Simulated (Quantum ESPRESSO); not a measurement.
# Bands by layer and vacuum level of the (210) face of fcc Al (12-atom slab), part 9 of 11

Aim: the bands that angle-resolved photoemission would see on the (210) face of fcc Al (12-atom slab), and the vacuum level.

Quantum ESPRESSO 7.5; DFT, PBEsol, plane waves, ultrasoft GBRV pseudopotentials, scalar-relativistic.

So far. Step 8 (Projected DOS and spectra): At the Fermi level the DOS is 5.34 states/eV a cell, and on the broadened curves Al 3p holds 69 % of the total there.

## 13. Before relaxation: bands

The bands are solved at chosen points on the fixed potential, and their plane-wave coefficients give each state's share by layer.

Contents of bands.in:

```
&control
  calculation = 'bands'
  prefix = 'pes'
  outdir = './tmp'
  pseudo_dir = './pp'
  verbosity = 'high'
/
&system
  ibrav = 0
  nat = 12
  ntyp = 1
  ecutwfc = 40.0
  ecutrho = 200.0
  occupations = 'smearing'
  nbnd = 29
  smearing = 'fd'
  degauss = 0.00367
/
&electrons
  conv_thr = 1.2e-08
  mixing_beta = 0.3
  electron_maxstep = 120
  mixing_mode = 'local-TF'
  diago_full_acc = .true.
/
ATOMIC_SPECIES
Al 26.9815 al_pbesol_v1.uspp.F.UPF
CELL_PARAMETERS angstrom
 4.959739079 0.000000000 0.000000000
 -8.266231798 3.696771244 0.000000000
 0.000000000 0.000000000 23.960723567
ATOMIC_POSITIONS crystal
Al 1.000000000 0.316666667 0.707855233
Al 1.000000000 0.016666667 0.670063373
Al 1.000000000 0.716666667 0.632271512
Al 1.000000000 0.416666667 0.594479651
Al 1.000000000 0.116666667 0.556687791
Al 1.000000000 0.816666667 0.518895930
Al 1.000000000 0.516666667 0.481104070
Al 1.000000000 0.216666667 0.443312209
Al 1.000000000 0.916666667 0.405520349
Al 1.000000000 0.616666667 0.367728488
Al 1.000000000 0.316666667 0.329936627
Al 1.000000000 0.016666667 0.292144767
K_POINTS crystal
32
 0.50000000 0.00000000 0.00000000 1
 0.45000000 0.00000000 0.00000000 1
 0.40000000 0.00000000 0.00000000 1
 0.35000000 0.00000000 0.00000000 1
 0.30000000 0.00000000 0.00000000 1
 0.25000000 0.00000000 0.00000000 1
 ! [... 24 more points ...]
 0.06250000 0.06250000 0.00000000 1
 0.03125000 0.03125000 0.00000000 1
```

Run with:

```bash
> OMP_NUM_THREADS=1 mpirun -n 8 pw.x -nk 8 -in bands.in > bands.out
```

The log of the run:

```text
[banner, memory and clock lines left out]
Program PWSCF v.7.5 starts

          URL

     Atomic positions and unit cell read from directory:
     ./tmp/pes.save/

     Message from routine setup:
     using ibrav=0 with symmetry is DISCOURAGED, use correct ibrav instead

     G-vector sticks info

     bravais-lattice index     =            0
     lattice parameter (alat)  =       9.3725  a.u.
     unit-cell volume          =    2964.6808 (a.u.)^3
     number of atoms/cell      =           12
     number of atomic types    =            1
     number of electrons       =        36.00
     number of Kohn-Sham states=           29
     kinetic-energy cutoff     =      40.0000  Ry
     charge density cutoff     =     200.0000  Ry
     Exchange-correlation= SLA  PW   PSX  PSC
                           (   1   4  10   8   0   0   0)

     celldm(1)=   9.372549  celldm(2)=   0.000000  celldm(3)=   0.000000
     celldm(4)=   0.000000  celldm(5)=   0.000000  celldm(6)=   0.000000

     crystal axes: (cart. coord. in units of alat)
               a(1) = (   1.000000   0.000000   0.000000 )
               a(2) = (  -1.666667   0.745356   0.000000 )
               a(3) = (   0.000000   0.000000   4.831045 )

     reciprocal axes: (cart. coord. in units 2 pi/alat)
               b(1) = (  1.000000  2.236068 -0.000000 )
               b(2) = (  0.000000  1.341641  0.000000 )
               b(3) = (  0.000000 -0.000000  0.206995 )

     PseudoPot. # 1 for Al read from file:
     ./pp/al_pbesol_v1.uspp.F.UPF
     Pseudo is Ultrasoft + core correction, Zval =  3.0
     Generated by new atomic code, or converted to UPF format
     Using radial grid of  893 points,  3 beta functions with:
                l(1) =   0
                l(2) =   1
                l(3) =   2
     Q(r) pseudized with  8 coefficients,  rinner =    0.900   0.900   0.900
                                                       0.900   0.900

     atomic species   valence    mass     pseudopotential
     Al                3.00    26.98150     Al( 1.00)

      2 Sym. Ops., with inversion, found ( 1 have fractional translation)

                                    s                        frac. trans.

      isym =  1     identity

 cryst.   s( 1) = (     1          0          0      )
                  (     0          1          0      )
                  (     0          0          1      )

 cart.    s( 1) = (  1.0000000  0.0000000  0.0000000 )
                  (  0.0000000  1.0000000  0.0000000 )
                  (  0.0000000  0.0000000  1.0000000 )

      isym =  2     inversion

 cryst.   s( 2) = (    -1          0          0      )    f =(  0.0000000 )
                  (     0         -1          0      )       ( -0.3333333 )
                  (     0          0         -1      )       (  0.0000000 )

 cart.    s( 2) = ( -1.0000000 -0.0000000  0.0000000 )    f =(  0.5555556 )
                  (  0.0000000 -1.0000000  0.0000000 )       ( -0.2484520 )
                  (  0.0000000  0.0000000 -1.0000000 )       (  0.0000000 )

   Cartesian axes

     site n.     atom                  positions (alat units)
         1        Al     tau(   1) = (   0.4722222   0.2360294   3.4196806  )
         2        Al     tau(   2) = (   0.9722222   0.0124226   3.2371064  )
         3        Al     tau(   3) = (  -0.1944444   0.5341718   3.0545322  )
         4        Al     tau(   4) = (   0.3055556   0.3105650   2.8719581  )
         5        Al     tau(   5) = (   0.8055556   0.0869582   2.6893839  )
         6        Al     tau(   6) = (  -0.3611111   0.6087074   2.5068097  )
         7        Al     tau(   7) = (   0.1388889   0.3851006   2.3242355  )
         8        Al     tau(   8) = (   0.6388889   0.1614938   2.1416613  )
         9        Al     tau(   9) = (  -0.5277778   0.6832430   1.9590871  )
        10        Al     tau(  10) = (  -0.0277778   0.4596362   1.7765129  )
        11        Al     tau(  11) = (   0.4722222   0.2360294   1.5939388  )
        12        Al     tau(  12) = (   0.9722222   0.0124226   1.4113646  )

   Crystallographic axes

     site n.     atom                  positions (cryst. coord.)
         1        Al     tau(   1) = (  1.0000000  0.3166667  0.7078552  )
         2        Al     tau(   2) = (  1.0000000  0.0166667  0.6700634  )
         3        Al     tau(   3) = (  1.0000000  0.7166667  0.6322715  )
         4        Al     tau(   4) = (  1.0000000  0.4166667  0.5944797  )
         5        Al     tau(   5) = (  1.0000000  0.1166667  0.5566878  )
         6        Al     tau(   6) = (  1.0000000  0.8166667  0.5188959  )
         7        Al     tau(   7) = (  1.0000000  0.5166667  0.4811041  )
         8        Al     tau(   8) = (  1.0000000  0.2166667  0.4433122  )
         9        Al     tau(   9) = (  1.0000000  0.9166667  0.4055203  )
        10        Al     tau(  10) = (  1.0000000  0.6166667  0.3677285  )
        11        Al     tau(  11) = (  1.0000000  0.3166667  0.3299366  )
        12        Al     tau(  12) = (  1.0000000  0.0166667  0.2921448  )

     number of k points=    32  Fermi-Dirac smearing, width (Ry)=  0.0037
                       cart. coord. in units 2pi/alat
        k(    1) = (   0.5000000   1.1180340   0.0000000), wk =   0.0625000
        k(    2) = (   0.4500000   1.0062306   0.0000000), wk =   0.0625000
        k(    3) = (   0.4000000   0.8944272   0.0000000), wk =   0.0625000
        k(    4) = (   0.3500000   0.7826238   0.0000000), wk =   0.0625000
        k(    5) = (   0.3000000   0.6708204   0.0000000), wk =   0.0625000
        k(    6) = (   0.2500000   0.5590170   0.0000000), wk =   0.0625000
        k(    7) = (   0.2000000   0.4472136   0.0000000), wk =   0.0625000
        k(    8) = (   0.1500000   0.3354102   0.0000000), wk =   0.0625000
        k(    9) = (   0.1000000   0.2236068   0.0000000), wk =   0.0625000
        k(   10) = (   0.0500000   0.1118034   0.0000000), wk =   0.0625000
        k(   11) = (   0.0000000   0.0000000   0.0000000), wk =   0.0625000
        k(   12) = (   0.0000000   0.1118034   0.0000000), wk =   0.0625000
        k(   13) = (   0.0000000   0.2236068   0.0000000), wk =   0.0625000
        k(   14) = (   0.0000000   0.3354102   0.0000000), wk =   0.0625000
        k(   15) = (   0.0000000   0.4472136   0.0000000), wk =   0.0625000
        k(   16) = (   0.0000000   0.5590170   0.0000000), wk =   0.0625000
[...]
cryst. coord.
[...]
k(   25) = (   0.2500000   0.2500000   0.0000000), wk =   0.0625000
        k(   26) = (   0.2187500   0.2187500   0.0000000), wk =   0.0625000
        k(   27) = (   0.1875000   0.1875000   0.0000000), wk =   0.0625000
        k(   28) = (   0.1562500   0.1562500   0.0000000), wk =   0.0625000
        k(   29) = (   0.1250000   0.1250000   0.0000000), wk =   0.0625000
        k(   30) = (   0.0937500   0.0937500   0.0000000), wk =   0.0625000
        k(   31) = (   0.0625000   0.0625000   0.0000000), wk =   0.0625000
        k(   32) = (   0.0312500   0.0312500   0.0000000), wk =   0.0625000

     Dense  grid:   141609 G-vectors     FFT dimensions: (  45,  81, 216)

     Smooth grid:   101407 G-vectors     FFT dimensions: (  40,  72, 192)

     Dynamical RAM for                 wfc:       5.60 MB

     Dynamical RAM for     wfc (w. buffer):       5.60 MB

     Dynamical RAM for           str. fact:       2.16 MB

     Dynamical RAM for           local pot:       0.00 MB

     Dynamical RAM for          nlocal pot:      20.87 MB

     Dynamical RAM for                qrad:       0.32 MB

     Dynamical RAM for          rho,v,vnew:      24.50 MB

     Dynamical RAM for           G-vectors:       8.88 MB

     Dynamical RAM for          h,s,v(r/c):       0.15 MB

     Dynamical RAM for          <psi|beta>:       0.05 MB

     Dynamical RAM for                 psi:      11.21 MB

     Dynamical RAM for                hpsi:      11.21 MB

     Dynamical RAM for                spsi:      11.21 MB

     Dynamical RAM for      wfcinit/wfcrot:      11.23 MB

     Dynamical RAM for           addusdens:      21.34 MB

     The potential is recalculated from file :
     ./tmp/pes.save/charge-density

     negative rho (up, down):  3.628E-04 0.000E+00
     Starting wfcs are   48 randomized atomic wfcs

     Band Structure Calculation
     Davidson diagonalization with overlap

     Computing kpt #:     1  of     4 on this pool
     c_bands:  1 eigenvalues not converged

     Computing kpt #:     2  of     4 on this pool

     Computing kpt #:     3  of     4 on this pool

     Computing kpt #:     4  of     4 on this pool

     ethr =  3.33E-11,  avg # of iterations = 56.2

     End of band structure calculation

          k = 0.5000 1.1180 0.0000 ( 12598 PWs)   bands (ev):

    -7.8401  -7.7893  -7.0340  -6.8884  -5.7607  -5.4717  -4.0817  -3.6791
    -1.8882  -1.7843  -1.4353  -0.6259  -0.2741  -0.0511   0.3999   0.6539
     0.8302   1.9133   2.2761   2.3143   2.6689   3.8692   4.2378   4.5144
     4.6357   5.2282   5.2505   5.8235   5.9849

          k = 0.4500 1.0062 0.0000 ( 12642 PWs)   bands (ev):

    -7.7509  -7.7003  -6.9452  -6.8001  -5.6727  -5.3856  -3.9947  -3.6008
    -2.5394  -1.8034  -1.6958  -1.6805  -0.3694  -0.1830   0.4211   1.1781
     1.4353   2.0140   2.3412   2.3635   3.2558   3.5676   4.1788   4.2121
     4.5321   4.5951   4.8950   4.9898   5.0904

          k = 0.4000 0.8944 0.0000 ( 12636 PWs)   bands (ev):

    -7.4837  -7.4334  -6.6793  -6.5360  -5.4089  -5.1302  -3.9521  -3.7342
    -3.4436  -2.9936  -1.8659  -1.5453  -1.3476  -0.2097   0.0556   0.9469
     1.7753   2.5642   2.8224   2.8421   2.9456   3.0653   3.5060   3.6820
     3.8826   4.1492   4.7626   4.8919   5.0237

          k = 0.3500 0.7826 0.0000 ( 12654 PWs)   bands (ev):

    -7.0394  -6.9899  -6.2372  -6.0988  -5.2617  -4.9704  -4.6977  -4.4207
    -3.3077  -3.0480  -2.9012  -1.3660  -1.1138  -1.0649   0.3707   0.7762
     1.1589   1.5826   1.6273   2.2522   2.4489   2.8266   3.1414   3.2453
     3.6825   4.2038   4.8151   5.1265   5.3086

          k = 0.3000 0.6708 0.0000 ( 12654 PWs)   bands (ev):

    -6.4196  -6.4137  -6.3530  -5.6204  -5.6188  -5.4100  -4.3760  -4.3594
    -3.8956  -2.6935  -2.6726  -2.1018  -0.9226  -0.5405  -0.0313   0.4918
     0.5485   1.0399   1.1352   1.1969   1.4763   2.4343   2.5290   3.1241
     3.2915   3.5085   4.3950   4.5405   4.6315

          k = 0.2500 0.5590 0.0000 ( 12652 PWs)   bands (ev):

    -7.3690  -6.5184  -5.6266  -5.5878  -5.1813  -4.8314  -4.7037  -3.6048
[...]
2.8040   3.3866   3.7777   4.3600   4.6861

          k = 0.2000 0.4472 0.0000 ( 12640 PWs)   bands (ev):

[...]
2.7670   3.2272   3.4969   4.3382   4.6295

          k = 0.1500 0.3354 0.0000 ( 12670 PWs)   bands (ev):

[...]
2.5881   3.3851   3.9129   4.2327   4.5163

          k = 0.1000 0.2236 0.0000 ( 12701 PWs)   bands (ev):

[...]
3.3161   3.6949   4.1397   4.1764   4.6616

          k = 0.0500 0.1118 0.0000 ( 12721 PWs)   bands (ev):

[...]
2.9312   3.2444   3.2671   3.6794   3.6989

          k = 0.0000 0.0000 0.0000 ( 12745 PWs)   bands (ev):

[...]
2.4652   2.7420   3.2012   3.6419   3.7455

          k = 0.0000 0.1118 0.0000 ( 12711 PWs)   bands (ev):

[...]
2.8994   3.0950   3.1856   3.5633   3.7956

          k = 0.0000 0.2236 0.0000 ( 12689 PWs)   bands (ev):

[...]
3.1834   3.6200   3.8486   4.3154   4.3778

          k = 0.0000 0.3354 0.0000 ( 12692 PWs)   bands (ev):

[...]
3.1928   3.7317   3.9051   4.1295   4.8157

          k = 0.0000 0.4472 0.0000 ( 12651 PWs)   bands (ev):

[...]
3.0868   3.3141   3.9141   4.5346   4.7349

          k = 0.0000 0.5590 0.0000 ( 12675 PWs)   bands (ev):

[...]
3.1518   4.0206   4.2187   4.5979   4.7573

[...]
k = 0.2500 0.8944 0.0000 ( 12635 PWs)   bands (ev):

[...]
4.1297   4.2977   4.4706   4.6812   4.9099

          k = 0.2188 0.7826 0.0000 ( 12648 PWs)   bands (ev):

[...]
3.5964   3.9710   4.5940   4.9239   4.9778

          k = 0.1875 0.6708 0.0000 ( 12684 PWs)   bands (ev):

[...]
3.2098   3.6319   3.8843   4.5972   5.0767

          k = 0.1562 0.5590 0.0000 ( 12660 PWs)   bands (ev):

[...]
2.8731   3.3063   3.9656   4.2840   4.8856

          k = 0.1250 0.4472 0.0000 ( 12650 PWs)   bands (ev):

[...]
3.0710   3.4178   3.5036   4.0860   4.6411

          k = 0.0938 0.3354 0.0000 ( 12683 PWs)   bands (ev):

[...]
-2.5218  -2.1027  -1.6787  -1.4951  -1.2720  -0.9952  -0.8366  -0.5134
    -0.0830   0.2459   0.9897   1.0300   1.1959   1.5698   2.1944   2.7394
     2.8696   3.3202   3.8483   4.0682   4.8162

          k = 0.0625 0.2236 0.0000 ( 12708 PWs)   bands (ev):

    -9.2821  -8.4164  -7.0612  -5.3335  -3.3825  -2.6942  -2.2717  -1.9411
    -1.8557  -1.8001  -1.4473  -1.3696  -1.0942  -0.8939  -0.5019  -0.1191
     0.2978   0.5985   0.7525   1.2492   1.5622   2.0467   2.2711   2.6521
     3.2804   3.8199   4.0250   4.3296   4.3989

          k = 0.0312 0.1118 0.0000 ( 12723 PWs)   bands (ev):

    -9.5247  -8.6576  -7.2997  -5.5671  -3.6048  -2.7126  -2.2976  -1.9286
    -1.6201  -1.3760  -0.8629  -0.6969  -0.4858  -0.0446   0.1541   0.2214
     0.5162   1.1360   1.2764   1.5831   1.7781   2.5094   2.6773   2.8077
     2.9018   3.2140   3.3419   3.4990   3.7381

     XML data file, pseudopotentials, collected wavefunctions

                                        0.00s GPU  (     313 calls)
```

Run time: 66 s. Hardware: 8 MPI ranks of Arm Neoverse V1, shared host; 8.8 min of CPU time.

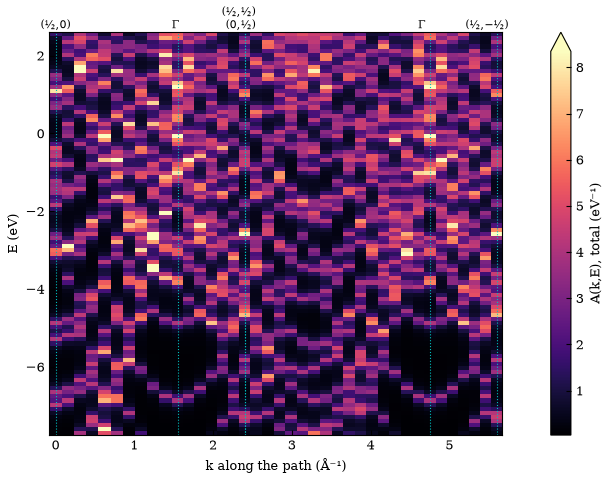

A(k,E), total over k along the path and E. Zero: Fermi level.

Peaks of A(k,E) at the labelled points: for each region the eleven nearest the zero at most, each over 6 % of that point's highest, and the highest may be left out; weight and spread sum the levels within three half widths or 0.3 eV, so near peaks share levels. Peaks of the spectral function, the first 40 of 153 rows:

```
point  weight on  E (eV)  A (1/eV)  weight near the peak  rms spread of levels (eV)
(½,0)      total   -2.64     4.409                     1                          0
(½,0)      total   -1.82     4.342                     1                          0
(½,0)      total   -1.48     4.796                     2                      0.111
(½,0)      total   -1.26     4.775                     2                      0.111
(½,0)      total    -0.8     4.728                     2                      0.127
(½,0)      total   -0.54     5.152                     3                      0.177
(½,0)      total   -0.38     4.954                     2                      0.088
(½,0)      total     0.7     4.393                     1                          0
(½,0)      total     1.1     7.864                     2                      0.019
(½,0)      total    1.46     4.447                     1                          0
(½,0)        top   -2.64     0.531                 0.102                          0
(½,0)        top   -1.82     1.203                 0.277                          0
(½,0)        top   -1.48     1.551                 0.463                      0.096
(½,0)        top   -1.26     0.715                 0.463                      0.096
(½,0)        top    -0.8     1.636                 0.685                      0.127
(½,0)        top   -0.54      1.63                 0.948                      0.176
(½,0)        top   -0.38     1.359                 0.588                      0.088
(½,0)        top     0.7     1.503                 0.348                          0
(½,0)        top    1.08     2.277                 0.574                      0.019
(½,0)        top    1.46      1.42                 0.323                          0
(½,0)     middle      -3      0.98                 0.313                      0.052
(½,0)     middle   -2.64     1.619                  0.39                          0
(½,0)     middle   -1.82      0.28                 0.048                          0
(½,0)     middle   -1.48     0.795                 0.526                        0.1
(½,0)     middle   -1.26     1.625                 0.526                        0.1
(½,0)     middle    -0.8     0.731                 0.422                      0.119
(½,0)     middle   -0.56     1.237                  0.48                      0.141
(½,0)     middle     0.7     0.824                 0.191                          0
(½,0)     middle    1.08     1.156                 0.288                      0.019
(½,0)     middle    1.46      0.89                 0.206                          0
    Γ      total   -1.16     5.538                     3                      0.096
    Γ      total   -0.98       8.5                     4                      0.147
    Γ      total   -0.76     5.495                     3                      0.102
    Γ      total   -0.22     6.169                     3                      0.077
    Γ      total   -0.08     9.044                     3                      0.077
    Γ      total    0.34     6.198                     3                      0.124
    Γ      total    0.44      6.44                     3                      0.124
    Γ      total    0.62     5.585                     3                      0.124
    Γ      total    0.96     5.653                     3                      0.115
    Γ      total    1.22     10.91                     4                      0.118
```

Levels are drawn here with a half width of 0.08 eV, so heights of A(k,E) don't compare between steps with other widths.

(Part 9 of 11 ends here.)

[Logs are printed without paths, hosts, clocks, repeated set-up lines and the standing remarks that a program may print on its own settings, such as how far it seeks lower states.]

[Hosts, paths, dates, database ids (printed as entryN), source tags and the programs' standing remarks are cut or masked in the printed files.]

[Maps of the electrostatic potential energy from the unnamed code leave out the sawtooth potential of an applied field or a dipole correction, so their vacuum need not be flat; work functions include it.]
